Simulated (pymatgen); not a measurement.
# BaS₂ seen with X-rays and with neutrons

BaS₂, monoclinic, space group C2/c (No. 15), with a = 9.299 Å, b = 4.736 Å, c = 8.993 Å and β = 118.4°. The two patterns below are simulations from the same structure, for Cu Kα radiation (1.5418 Å) and neutrons of 1.494 Å (without magnetic scattering). The axis d doesn’t depend on the wavelength, so lines of the same planes stand at the same place.

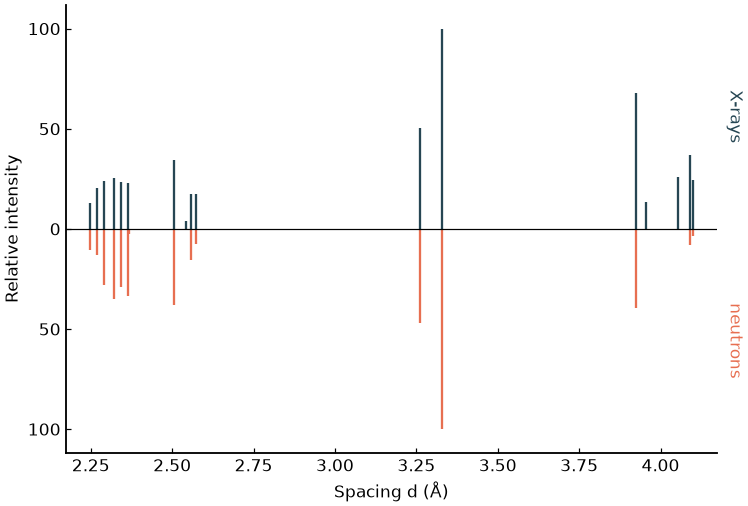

(111), at d = 3.330 Å, is the strongest line with both in the range shown. (200) goes from 37 % with X-rays to 8 % with neutrons. X-rays scatter from electrons, so Ba with 56 of them outweighs S with 16, and the atoms' scattering falls off towards small d. Neutrons scatter from nuclei, without such a fall-off, and with scattering lengths that have nothing to do with the number of electrons: 5.1 fm for Ba and 2.8 fm for S. The X-ray pattern was computed with B factors of 0.8 to 1.3 Å², the neutron pattern with B factors of 0.3 to 0.5 Å². Both patterns are scaled to their strongest line in the range shown; lines under about 2 % are missing.

Wall times of the underlying runs (pymatgen, BaS2), all on 1 thread of Arm Neoverse V2, shared host:

| run | wall time |
| --- | --- |
| X-ray powder pattern | 1.2 s |
| neutron powder pattern | 1.4 s |
